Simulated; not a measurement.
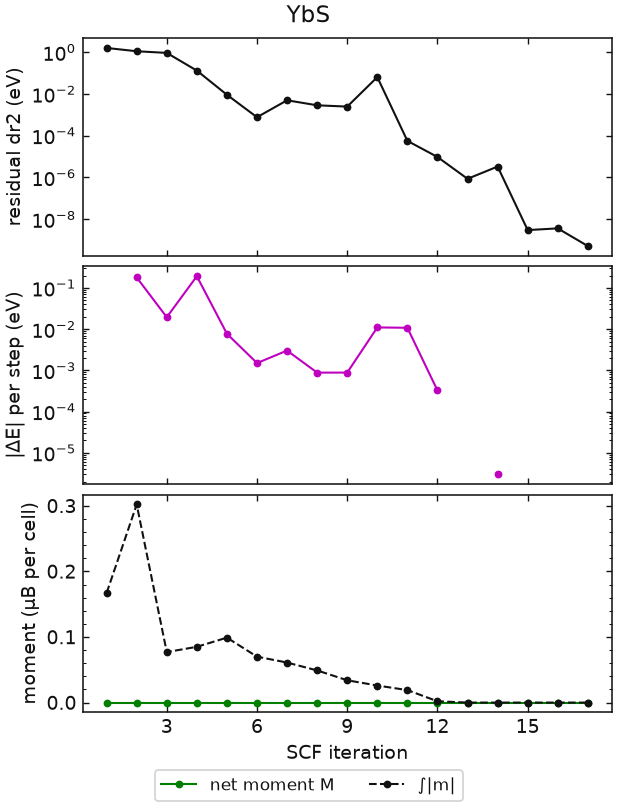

The plot shows the SCF iterations of a calculation: density residual dr2, step-to-step change of the Harris–Foulkes energy, magnetic moments. Energy differences below 3 × 10⁻⁶ eV aren't drawn. dr2 is the charge part; the magnetisation has a residual of its own.

System: YbS (Fm-3m, 4 atoms in the cell).
Method: DFT, LDA, PAW, plane waves, scalar-relativistic; cutoff 420 eV, 6×6×6 k-mesh, Fermi–Dirac smearing of 0.02 eV, collinear spins.
Setting under test: moments ↑↓ scaled by 0.65, no search for lower states.

Q: Did the calculation converge?

A: It converged, after 17 iterations. The residual falls unevenly and jumps up by a factor of two or more 3 times on the way down, most sharply at step 10 (by a factor of about 25). The program keeps the magnetisation out of the quasi-Newton mixer until iteration 8 and then restarts the mixer with it. The program put off closing at iteration 15, as the moment had not settled.

Q: How do the moments develop?

A: The net moment stays at 0.00 μB per cell. ∫|m| ends at 0.0 μB, so the magnetism dies out.

Cost: the run behind this (4 atoms in its input) took 7.3 s of wall time on 2 threads (processor not recorded). The program was a development build.
